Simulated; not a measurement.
## H_i (bond centre, by O) (+1) in a 96-atom cell of HfO2 (P2_1/c)

Wanted: the geometry of H_i (bond centre, by O) at charge +1 in HfO2 (P2_1/c), and the states that it brings. We take a cell of 96 host atoms with 1 H put in.

Program: an electronic-structure code. Level of theory: plane-wave PAW DFT, r2SCAN; relaxation and single points of a defect supercell at fixed charge in a uniform background. Results are calculated unless marked as measured.

## (1) The structure

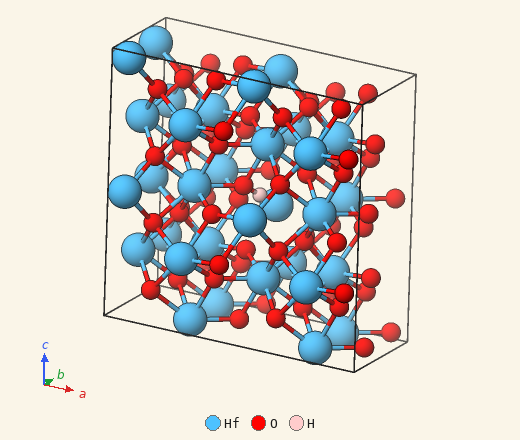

Start, viewed slightly off an axis; hafnium blue, oxygen red, hydrogen pink.

The cell holds 97 atoms: 32 Hf, 64 O and 1 H. Cell: a = 10.229 Å, b = 10.363 Å, c = 10.593 Å, α = 90.0°, β = 99.5°, γ = 90.0°. It derives from HfO2 (space group P2_1/c). Nearest the centre at fractional (0.586, 0.657, 0.389): H97 at 0.00 Å, Hf73 at 1.02 Å, O84 at 1.02 Å, O91 at 2.17 Å, O35 at 2.24 Å, O81 at 2.27 Å, O78 at 2.57 Å, Hf88 at 2.66 Å. The cell carries charge +1.

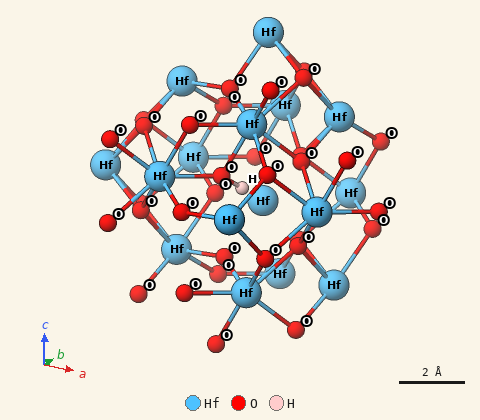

The atoms within 5 Å of the centre.

Known beforehand: the electronic dielectric constant, principal values (4.69, 5.07, 5.10), and the static one, principal values (14.94, 18.84, 20.97), from a response run on this crystal (DFPT, PBEsol) at that run's own cell.

The cell's shortest repeat is 10.2 Å.

## (2) Relaxation, r2SCAN

Each atom starts 0.05 Å or so off its site in a random direction. Forces are taken at one point at (¼, ¼, ¼). The cell holds 1 electron fewer than the neutral one, with a uniform background that keeps it neutral on the whole.

File qp1.relax/input.yaml:

```yaml
crystal:
  lattice:
    - [5.1147261, 0.0, 0.00439019]
    - [0.0, 5.18131446, 0.0]
    - [-0.87521973, 0.0, 5.22383692]
  atoms:
    - { symbol: Hf, position: [0.27617736, 0.45817268, 0.70826145] }
    - { symbol: Hf, position: [0.72382264, 0.95817268, 0.79173855] }
    - { symbol: Hf, position: [0.72382264, 0.54182732, 0.29173855] }
    - { symbol: Hf, position: [0.27617736, 0.04182732, 0.20826145] }
    - { symbol: O, position: [0.44799702, 0.74237159, 0.97842199] }
    - { symbol: O, position: [0.55200298, 0.24237159, 0.52157801] }
    - { symbol: O, position: [0.55200298, 0.25762841, 0.02157801] }
    - { symbol: O, position: [0.44799702, 0.75762841, 0.47842199] }
    - { symbol: O, position: [0.06994267, 0.3334755, 0.34426316] }
    - { symbol: O, position: [0.93005733, 0.8334755, 0.15573684] }
    - { symbol: O, position: [0.93005733, 0.6665245, 0.65573684] }
    - { symbol: O, position: [0.06994267, 0.1665245, 0.84426316] }
  supercell: [2, 2, 2]
  defects:
    - { interstitial: { symbol: H, position: [0.586124, 0.656826, 0.38854] } }
total_charge: 1
basis:
  ecutwfc: 500
  xc_grid: 2
hamiltonian:
  xc: r2scan
  pseudopotentials: { kind: paw, paw: { folder: soft_1 } }
kpoints:
  mp_grid: { grid: [1, 1, 1], shift: [0.25, 0.25, 0.25] }
scf:
  occupations: { method: fixed }
  max_iter: 100
output:
  forces: true
  charged_corrections:
    epsilon: [[5.04, 0.0, 0.14], [0.0, 5.07, 0.0], [0.14, 0.0, 4.75]]
    static_epsilon: [[20.65, 0.0, 1.35], [0.0, 18.84, 0.0], [1.35, 0.0, 15.26]]
relax:
  f_tol: 0.02
  max_steps: 80
  random_displacement: { amplitude: 0.05, seed: 6820 }
checkpoint:
  write: "../qp1.relax.run"
  compress: false
  write_wavefunctions: true
  write_every: 100000
```

Run with:

```
$ dft run input.yaml --threads 6 --pin off --max-ram 37683MiB --backend cuda --events-out ev --progress --plain --runs-dir out
```

Numbers of over 12 decimals in the logs are rounded to 6 here.

What it wrote:

```text
[... repeated set-up lines and file paths are left out, and long positions are rounded to six places ...]
Engine: dft, x86_64-unknown-linux-gnu
Pseudopotentials: kind: paw
Pseudopotential: Hf, paw, valence charge 26, recommended cutoff 500 eV (meta_gga), soft_1/Hf.paw
Pseudopotential: O, paw, valence charge 6, recommended cutoff 500 eV (meta_gga), soft_1/O.paw
Pseudopotential: H, paw, valence charge 1, recommended cutoff 500 eV (meta_gga), soft_1/H.paw
Functional definition: r2SCAN
  parameter k0 = 0.174
  parameter k1 = 0.065
  parameter a1 = 4.9479
  exchange = r2scan_x(k0 = k0, k1 = k1, a1 = a1)
  correlation = r2scan_c
device memory: the entry about to start is reckoned to put 7.4 GiB on a device that reports 78.6 GiB free
GPU FFT provider: cuFFT
GPU libraries: cuBLAS 13.8.2, cuFFT 12.4.0, cuSOLVER 12.3.4
Crystal: 97 atoms, lattice volume = 1107.655 Å³
Basis set: ecut = 500 eV, 28081 PW (Γ), exchange–correlation on 150×160×160 points (8 copies of the dense FFT grid, shifted against one another)
Bands: 730, of which v1, the nominal top of the filled ones, is band 608 counted from 1 (607 counted from 0)
Symmetry: 1 space group operations
k-points: 1
Non-local potential: Hf, projectors of the file, l = 0: 3, l = 1: 2, l = 2: 2, l = 3: 3
Non-local potential: O, projectors of the file, l = 0: 2, l = 1: 2, l = 2: 1
Non-local potential: H, projectors of the file, l = 0: 2, l = 1: 1
PAW form: soft (Blöchl's): semilocal exchange-correlation on the pseudo side does not see the compensation charge
PAW frozen core: Hf, regenerated for the run's functional (the file was generated under x = pbe(κ = 0.804, μ = 0.219515), c = pbe(β = 0.066725))
PAW frozen core: O, regenerated for the run's functional (the file was generated under x = pbe(κ = 0.804, μ = 0.219515), c = pbe(β = 0.066725))
PAW one-centre angular grid: Hf, 974 points (default); XC on 224 Gauss nodes
PAW one-centre angular grid: O, 302 points (default); XC on 160 Gauss nodes
PAW one-centre angular grid: H, 302 points (default); XC on 160 Gauss nodes
Initial density: superposition of atomic densities (chi_scale 0.1, normalization cell, long waves kept (reshape's long-wave potential 0.12 eV rms))
Initial wavefunctions: pseudopotential atomic-orbital guess
GPU buffer pool allocated for 480000 grid points (all kernels)
GPU transforms: local potential: pruned to the plane-wave sphere, on 75×75×80; band sums: pruned to the plane-wave sphere, on 75×80×80
Functional: x = r2scan, c = r2scan; τ floored in thin density (d = 2e-4 eV/Å³)
SCF iter   1: F=—  HF=-540092.697603 eV  |F-HF|=—  |Δ(HF+E_count)|=         —  Δρ=9.52e-2  dr2=8.10e1  dr2_τ=5.61e0  ethr=3.10e-3  ⟨swp⟩=5.0  Hψ=2559  notcnv=0  defer=115
preconditioner: auto → Resta (q_TF=auto, 2.771 Å⁻¹)  ε∞=4.5  [insulator: Δε(μ)=2.726 eV  Ē_g=20.092 eV  n_scr=414 (ndim 8)  ℏωp=37.8 eV  f_vac=0.009  ε∞_Penn≈4.5]
SCF iter   2: F=—  HF=-540081.280845 eV  |F-HF|=—  |Δ(HF+E_count)|=    1.14e1  Δρ=4.66e-2  dr2=2.13e1  dr2_τ=1.50e0  ethr=3.10e-3  ⟨swp⟩=3.0  Hψ=1427  notcnv=0  defer=120
SCF iter   3: F=—  HF=-540079.478996 eV  |F-HF|=—  |Δ(HF+E_count)|=    1.80e0  Δρ=2.40e-2  dr2=5.71e0  dr2_τ=5.31e-1  ethr=1.75e-3  ⟨swp⟩=3.0  Hψ=1098  notcnv=0  defer=119
SCF iter   4: F=—  HF=-540078.320080 eV  |F-HF|=—  |Δ(HF+E_count)|=    1.16e0  Δρ=7.76e-3  dr2=4.96e-1  dr2_τ=3.66e-2  ethr=4.70e-4  ⟨swp⟩=3.0  Hψ=1424  notcnv=0  defer=120
SCF iter   5: F=—  HF=-540078.566008 eV  |F-HF|=—  |Δ(HF+E_count)|=   2.46e-1  Δρ=3.47e-3  dr2=1.26e-1  dr2_τ=1.79e-2  ethr=4.07e-5  ⟨swp⟩=4.0  Hψ=1705  notcnv=0  defer=120
SCF iter   6: F=—  HF=-540078.495813 eV  |F-HF|=—  |Δ(HF+E_count)|=   7.02e-2  Δρ=9.94e-4  dr2=1.16e-2  dr2_τ=1.88e-3  ethr=1.04e-5  ⟨swp⟩=4.0  Hψ=2256  notcnv=0  defer=120
SCF iter   7: F=—  HF=-540078.508539 eV  |F-HF|=—  |Δ(HF+E_count)|=   1.27e-2  Δρ=5.53e-4  dr2=3.18e-3  dr2_τ=4.26e-4  ethr=9.51e-7  ⟨swp⟩=3.0  Hψ=1832  notcnv=0  defer=120
SCF iter   8: F=—  HF=-540078.503205 eV  |F-HF|=—  |Δ(HF+E_count)|=   5.33e-3  Δρ=2.62e-4  dr2=7.13e-4  dr2_τ=3.82e-5  ethr=2.62e-7  ⟨swp⟩=3.0  Hψ=1293  notcnv=0  defer=120
SCF iter   9: F=—  HF=-540078.503359 eV  |F-HF|=—  |Δ(HF+E_count)|=   1.54e-4  Δρ=7.42e-5  dr2=5.15e-5  dr2_τ=6.62e-6  ethr=5.87e-8  ⟨swp⟩=3.0  Hψ=1341  notcnv=0  defer=120
SCF iter  10: F=—  HF=-540078.503378 eV  |F-HF|=—  |Δ(HF+E_count)|=   1.85e-5  Δρ=4.37e-5  dr2=1.75e-5  dr2_τ=2.37e-6  ethr=8.22e-10  ⟨swp⟩=5.0  Hψ=2973  notcnv=0
SCF iter  11: F=-540078.503371 eV  HF=-540078.503372 eV  |F-HF|=4.68e-7  |Δ(HF+E_count)|=   6.24e-6  Δρ=1.38e-5  dr2=1.62e-6  dr2_τ=1.48e-7  ethr=8.22e-10  ⟨swp⟩=5.0  Hψ=2440  notcnv=0
SCF 1 converged in 11 iterations: F = -540078.503371 eV  dr2 = 1.62e-6
  greatest PAW one-centre occupation: 0.999 electrons in one spin orbital (limit 2), on the Hf atom at site 72 (counted from 0), in its partial waves of l = 3
relax step   1: F+E_penalty+E_count = -540078.50337108 eV  Δ(F+E_penalty+E_count) = +0.000e0 eV  max|allowed force component| = 4.833e1 eV/Å  Δτ_max = 0.0000 Å  (11 SCF iters, dr2 threshold 1.00e-5 eV, accepted)
[... the SCF cycles and remarks between the steps are left out from here to the last step ...]
relax step   2: F+E_penalty+E_count = -540092.89992767 eV  Δ(F+E_penalty+E_count) = -1.440e1 eV  max|allowed force component| = 1.162e1 eV/Å  Δτ_max = 0.1831 Å  (7 SCF iters, dr2 threshold 1.00e-4 eV, accepted)
relax step   3: F+E_penalty+E_count = -540095.84320532 eV  Δ(F+E_penalty+E_count) = -2.943e0 eV  max|allowed force component| = 5.429e0 eV/Å  Δτ_max = 0.2000 Å  (7 SCF iters, dr2 threshold 1.00e-4 eV, accepted)
relax step   4: F+E_penalty+E_count = -540097.33269277 eV  Δ(F+E_penalty+E_count) = -1.489e0 eV  max|allowed force component| = 2.296e0 eV/Å  Δτ_max = 0.1996 Å  (6 SCF iters, dr2 threshold 1.00e-4 eV, accepted)
relax step   5: F+E_penalty+E_count = -540098.01620737 eV  Δ(F+E_penalty+E_count) = -6.835e-1 eV  max|allowed force component| = 2.288e0 eV/Å  Δτ_max = 0.1952 Å  (6 SCF iters, dr2 threshold 1.00e-4 eV, accepted)
relax step   6: F+E_penalty+E_count = -540098.51570341 eV  Δ(F+E_penalty+E_count) = -4.995e-1 eV  max|allowed force component| = 1.754e0 eV/Å  Δτ_max = 0.2000 Å  (5 SCF iters, dr2 threshold 1.00e-4 eV, accepted)
relax step   7: F+E_penalty+E_count = -540098.96864787 eV  Δ(F+E_penalty+E_count) = -4.529e-1 eV  max|allowed force component| = 1.882e0 eV/Å  Δτ_max = 0.1983 Å  (5 SCF iters, dr2 threshold 1.00e-4 eV, accepted)
relax step   8: F+E_penalty+E_count = -540099.25050937 eV  Δ(F+E_penalty+E_count) = -2.819e-1 eV  max|allowed force component| = 1.494e0 eV/Å  Δτ_max = 0.2000 Å  (6 SCF iters, dr2 threshold 1.00e-4 eV, accepted)
relax step   9: F+E_penalty+E_count = -540099.41290297 eV  Δ(F+E_penalty+E_count) = -1.624e-1 eV  max|allowed force component| = 1.097e0 eV/Å  Δτ_max = 0.1964 Å  (5 SCF iters, dr2 threshold 1.00e-4 eV, accepted)
relax step  10: F+E_penalty+E_count = -540099.51773577 eV  Δ(F+E_penalty+E_count) = -1.048e-1 eV  max|allowed force component| = 6.120e-1 eV/Å  Δτ_max = 0.2000 Å  (5 SCF iters, dr2 threshold 1.00e-4 eV, accepted)
relax step  11: F+E_penalty+E_count = -540099.56745771 eV  Δ(F+E_penalty+E_count) = -4.972e-2 eV  max|allowed force component| = 5.497e-1 eV/Å  Δτ_max = 0.1950 Å  (5 SCF iters, dr2 threshold 1.00e-4 eV, accepted)
relax step  12: F+E_penalty+E_count = -540099.57697116 eV  Δ(F+E_penalty+E_count) = -9.513e-3 eV  max|allowed force component| = 1.578e-1 eV/Å  Δτ_max = 0.0940 Å  (5 SCF iters, dr2 threshold 9.40e-5 eV, accepted)
relax step  13: F+E_penalty+E_count = -540099.58327112 eV  Δ(F+E_penalty+E_count) = -6.300e-3 eV  max|allowed force component| = 3.870e-2 eV/Å  Δτ_max = 0.0192 Å  (6 SCF iters, dr2 threshold 2.05e-6 eV, accepted)
SCF iter   1: F=—  HF=-540099.576500 eV  |F-HF|=—  |Δ(HF+E_count)|=         —  Δρ=2.98e-4  dr2=8.86e-4  dr2_τ=7.59e-3  ethr=6.49e-7  ⟨swp⟩=4.0  Hψ=1577  notcnv=0  defer=120
SCF iter   2: F=—  HF=-540099.577313 eV  |F-HF|=—  |Δ(HF+E_count)|=   8.13e-4  Δρ=1.53e-4  dr2=2.18e-4  dr2_τ=1.40e-5  ethr=7.28e-8  ⟨swp⟩=2.0  Hψ=1417  notcnv=0  defer=117
SCF iter   3: F=—  HF=-540099.577233 eV  |F-HF|=—  |Δ(HF+E_count)|=   8.00e-5  Δρ=4.19e-5  dr2=1.59e-5  dr2_τ=1.79e-6  ethr=1.79e-8  ⟨swp⟩=2.0  Hψ=1190  notcnv=0  defer=114
SCF iter   4: F=—  HF=-540099.583990 eV  |F-HF|=—  |Δ(HF+E_count)|=   6.76e-3  Δρ=2.06e-5  dr2=3.65e-6  dr2_τ=3.66e-7  ethr=1.31e-9  ⟨swp⟩=2.0  Hψ=1224  notcnv=0  defer=114
SCF iter   5: F=—  HF=-540099.583990 eV  |F-HF|=—  |Δ(HF+E_count)|=   4.88e-7  Δρ=7.62e-6  dr2=5.79e-7  dr2_τ=6.58e-8  ethr=3.00e-10  ⟨swp⟩=2.0  Hψ=1224  notcnv=0  defer=114
SCF iter   6: F=—  HF=-540099.583990 eV  |F-HF|=—  |Δ(HF+E_count)|=   6.15e-8  Δρ=3.50e-6  dr2=1.20e-7  dr2_τ=1.18e-8  ethr=8.22e-12  ⟨swp⟩=5.0  Hψ=3062  notcnv=0
SCF iter   7: F=-540099.583990 eV  HF=-540099.583990 eV  |F-HF|=8.15e-10  |Δ(HF+E_count)|=   2.58e-8  Δρ=1.55e-6  dr2=2.19e-8  dr2_τ=2.99e-9  ethr=8.22e-12  ⟨swp⟩=4.0  Hψ=2454  notcnv=0
SCF 14 converged in 7 iterations: F = -540099.583990 eV  dr2 = 2.19e-8
relax step  14: F+E_penalty+E_count = -540099.58398963 eV  Δ(F+E_penalty+E_count) = -7.185e-4 eV  max|allowed force component| = 1.351e-2 eV/Å  Δτ_max = 0.0041 Å  (7 SCF iters, accepted)
NSCF: frozen V_eff on 1 k-points
the band table was solved once a step of the walk had ended and its energy, with any forces and stress, was formed, with the checks that follow a solve (2994 applications of the Hamiltonian). They found nothing against the state; [...]
iter 1 solved again at ethr=1.81e-12 eV; its pass at ethr=3.10e-3 eV (dr2=2.21e-8 eV) is discarded
SCF iter   1: F=—  HF=-540099.583990 eV  |F-HF|=—  |Δ(HF+E_count)|=         —  Δρ=1.55e-6  dr2=2.20e-8  dr2_τ=3.00e-9  ethr=1.81e-12  ⟨swp⟩=2.0  Hψ=2634  notcnv=0
SCF iter   2: F=-540099.583990 eV  HF=-540099.583990 eV  |F-HF|=2.10e-9  |Δ(HF+E_count)|=   2.56e-9  Δρ=7.13e-7  dr2=6.27e-9  dr2_τ=4.22e-10  ethr=1.81e-12  ⟨swp⟩=3.0  Hψ=1950  notcnv=0
SCF 15 converged in 2 iterations: F = -540099.583990 eV  dr2 = 6.27e-9
NSCF: frozen V_eff on 1 k-points
the band table was solved once a step of the walk had ended and its energy, with any forces and stress, was formed, with the checks that follow a solve (2269 applications of the Hamiltonian). They found nothing against the state; [...]
SCF converged after 2 iterations
Free energy (F): -540099.583990 eV
Harris-Foulkes:  -540099.583990 eV  (|F-HF|=2.10e-9)
Internal energy: -540099.583990 eV  (E = F + TS)
E sigma→0 (E₀):  -540099.583990 eV
Fermi energy:    12.514122 eV
--- Per-component energies (eV) ---
  E_band       = -2238.610660
  E_kinetic    = 23856.648843
  E_local      = -236565.924014  (includes V_loc(G=0)·N_el)
  E_nonlocal   = 5270.260251
  E_hartree    = 112474.021736
  E_xc         = -12630.874131
  E_vxc        = -15545.192239  (∫ρ·V_xc dr)
  E_paw        = -257700.030338  (= ΣΔE_a)
  E_vpaw       = -5062.762834  (= ΣTr[D̂ρ^β])
  E_aug_tail   = 0.020174  (compensation charges beyond the density's cutoff)
  E_vtau       = 860.295709  (kinetic-family band-sum trace: ∫τ·v_τ [+ j·A + Jᵃ·Aᵃ] dr)
  E_ewald      = -174811.952009
  E_core_change = 8.245500  (= ΣΔE_core)
  E_smearing   = -0.000000  (= −TS)
  E_closure    = 0.000000  (closes the sum)
  E_deformation_potential = 22.217562  (in the stress; not in F)
  Σ components = -540099.583990   (vs F -540099.583990, Δ=0.00e0)
--- Forces (eV/Å), atoms counted from 1 ---
  atom   1  Hf     0.00448332    -0.01094013     0.00567378
  atom   2  Hf     0.00197027    -0.00287639     0.00802099
  [... 32 atoms left out ...]
  atom  35  O      0.00639724    -0.00738015    -0.00285773
  [... 37 atoms left out ...]
  atom  73  Hf    -0.00696196     0.01064259     0.00545979
  [... 3 atoms left out ...]
  atom  77  O     -0.00402009    -0.01183704    -0.00744345
  atom  78  O     -0.00152154     0.00419474    -0.00091349
  [... 2 atoms left out ...]
  atom  81  O      0.00668772    -0.00515519     0.00144814
  [... 2 atoms left out ...]
  atom  84  O      0.00340022    -0.00077875    -0.00439483
  [... 3 atoms left out ...]
  atom  88  Hf    -0.00712574    -0.00416394    -0.00777193
  [... 2 atoms left out ...]
  atom  91  O      0.00362393    -0.00397559    -0.00545310
  [... 5 atoms left out ...]
  atom  97  H     -0.00161596     0.00079467     0.00425600
  max |Σ_I F_I| component: 1.30e-3 eV/Å
--- Charged-cell corrections in eV (Makov–Payne, q = +1.000 e, ε = [[20.650, 0.000, 1.350], [0.000, 18.840, 0.000], [1.350, 0.000, 15.260]]) ---
  F (periodic)     = -540099.583990  (uncorrected; the corrections below are reported, never added to it)
  E_corr1          = +0.108513  (monopole, q²α_M/2ε̄L, of the cell on which ε is isotropic)
  F Makov-Payne    = -540099.475476  (F + E_corr1; no measured alignment; for a localised charge, not one spread in a band: unchecked)
  no potential alignment in this run, which stands beside a crystal: run the host's input off dft write-host-input, and read the two finished runs by dft place-levels (neither reads a slab, a wire or a sheet, whose cell leaves a vacuum)
--- Band table (eV) ---
  k-point 0: bands = ["-49.5404", "-49.5151", "-49.4638", "-49.3462", [... 722 left out ...] "21.8421", "21.8624", "21.8940", "21.9156"]
--- Relaxed structure (14 steps of the walk, 14 accepted, 0 SCFs on fresh bases) ---
  F+E_penalty+E_count = -540099.58398963 eV   max|allowed force component| = 1.351e-2 eV/Å
  atoms:
    - { symbol: Hf, position: [0.136192, 0.227128, 0.353594] }
    - { symbol: Hf, position: [0.346448, 0.475613, 0.396102] }
    [... 32 atoms left out ...]
    - { symbol: O, position: [0.465432, 0.828164, 0.332886] }
    [... 37 atoms left out ...]
    - { symbol: Hf, position: [0.644415, 0.738937, 0.350272] }
    [... 3 atoms left out ...]
    - { symbol: O, position: [0.725039, 0.875053, 0.488952] }
    - { symbol: O, position: [0.777780, 0.622904, 0.260167] }
    [... 2 atoms left out ...]
    - { symbol: O, position: [0.537502, 0.669473, 0.170817] }
    [... 2 atoms left out ...]
    - { symbol: O, position: [0.538894, 0.569895, 0.407599] }
    [... 3 atoms left out ...]
    - { symbol: Hf, position: [0.640776, 0.518463, 0.609421] }
    [... 2 atoms left out ...]
    - { symbol: O, position: [0.770082, 0.631675, 0.509328] }
    [... 5 atoms left out ...]
    - { symbol: H, position: [0.567549, 0.496129, 0.361612] }
```

Elapsed: 41 s, on 1 × NVIDIA H100 80GB HBM3 with 6 threads of AMD EPYC 7R13 (Zen 3), shared host; peak memory 2.8 GiB; 65 s of CPU time.

Step by step:

| step | energy less that of the first step (eV) | largest force component (eV/Å) |
| --- | --- | --- |
| 1 | 0.0000 | 48.3270 |
| 2 | -14.3966 | 11.6247 |
| 3 | -17.3398 | 5.4289 |
| 4 | -18.8293 | 2.2965 |
| 5 | -19.5128 | 2.2881 |
| 6 | -20.0123 | 1.7544 |
| 7 | -20.4653 | 1.8815 |
| 8 | -20.7471 | 1.4936 |
| 9 | -20.9095 | 1.0974 |
| 10 | -21.0144 | 0.6120 |
| 11 | -21.0641 | 0.5497 |
| 12 | -21.0736 | 0.1578 |
| 13 | -21.0799 | 0.0387 |
| 14 | -21.0806 | 0.0135 |

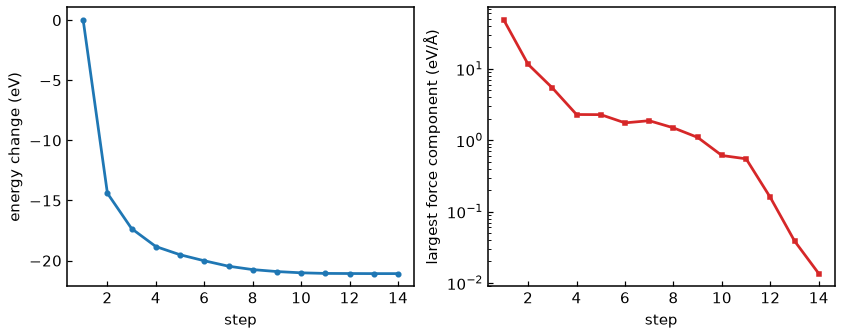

Energy and largest force along the relaxation.

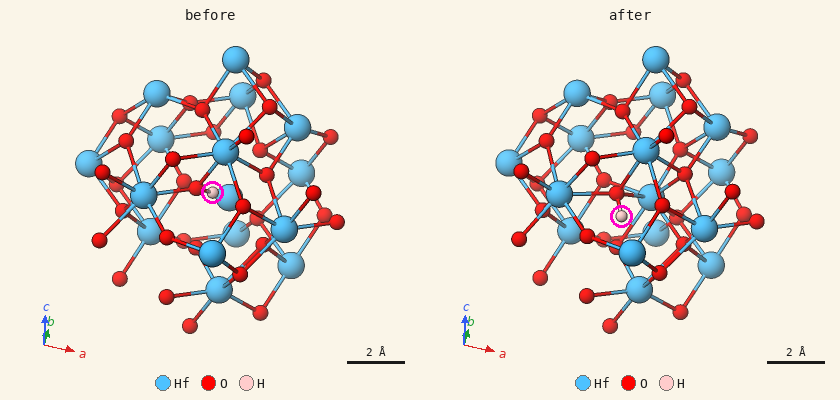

Before and after: the atoms that start within 5 Å of the centre. H97, which moves most, is ringed if it is among them.

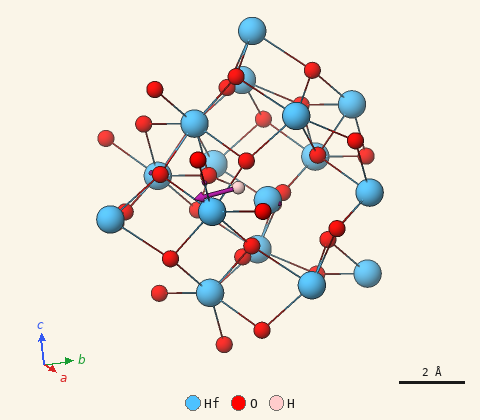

Displacements in the relaxation from the typed sites near the centre, scaled, the mean shift taken out; the longest in the cell stands for 1.69 Å.

The atoms that moved most (Å, from the sites as typed, ahead of the random displacement, the mean shift of all atoms taken out):

| atom | dx | dy | dz | length |
| --- | --- | --- | --- | --- |
| H97 | -0.143 | -1.660 | -0.278 | 1.689 |
| O84 | 0.065 | -0.133 | -0.148 | 0.210 |
| Hf2 | -0.159 | -0.030 | 0.006 | 0.162 |
| Hf73 | 0.071 | 0.108 | -0.037 | 0.134 |
| O93 | 0.025 | 0.031 | -0.071 | 0.081 |
| O35 | -0.005 | -0.047 | 0.056 | 0.073 |
| O91 | -0.058 | 0.035 | -0.012 | 0.069 |
| Hf88 | 0.018 | -0.020 | 0.059 | 0.065 |

The largest force component ends at 0.0135 eV/Å, within the tolerance of 0.02 eV/Å. The energy fell by 21.08 eV, counted from the randomly displaced start.

Neighbours of H97 at the end:

| atom | distance (Å) |
| --- | --- |
| O84 | 0.977 |
| O11 | 1.936 |
| O53 | 2.282 |
| Hf2 | 2.359 |
| O56 | 2.499 |
| Hf88 | 2.619 |
| Hf73 | 2.645 |
| O81 | 2.684 |

(Continued in part 2 of 2.)

[Logs are printed without paths, hosts, clocks, repeated set-up lines and the standing remarks that a program may print on its own settings, such as how far it seeks lower states.]

[Hosts, paths, dates, database ids (printed as entryN), source tags and the programs' standing remarks are cut or masked in the printed files.]

[A defect's name tells the site on which it was built; relaxed atoms can leave that site.]

[For some hosts the program warned that the k-mesh of the response run may be too coarse for force constants and the static dielectric constant; such warnings are not shown here.]
